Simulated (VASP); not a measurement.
# The band structure of SrCo₂As₂ by spin

SrCo₂As₂, tetragonal, space group I4/mmm (No. 139), with a = 3.891 Å and c = 11.515 Å. Calculated in VASP with the AM05 functional (7 × 7 × 7 k-points). The cell of 5 atoms carries a moment of 0.95 μB. Zero is the Fermi level, the same for both spins.

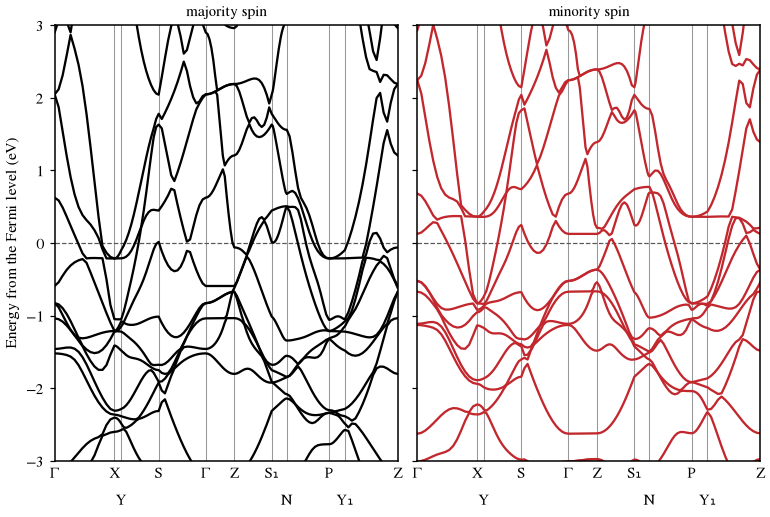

Four majority bands cross the Fermi level. Three minority bands cross the Fermi level. The bands are those of this one magnetic state; whether another order of the moments lies lower isn't tested here. The run leaves out spin–orbit coupling, which splits some of these bands by up to a few tenths of an eV.

Run time: 2.8 min on 4 MPI ranks of Intel Xeon 6975P-C (Granite Rapids), shared host (VASP, SCF and bands, AM05, spin-polarised, SrCo2As2, 5 atoms, k-mesh 7×7×7, cutoff 400 eV).
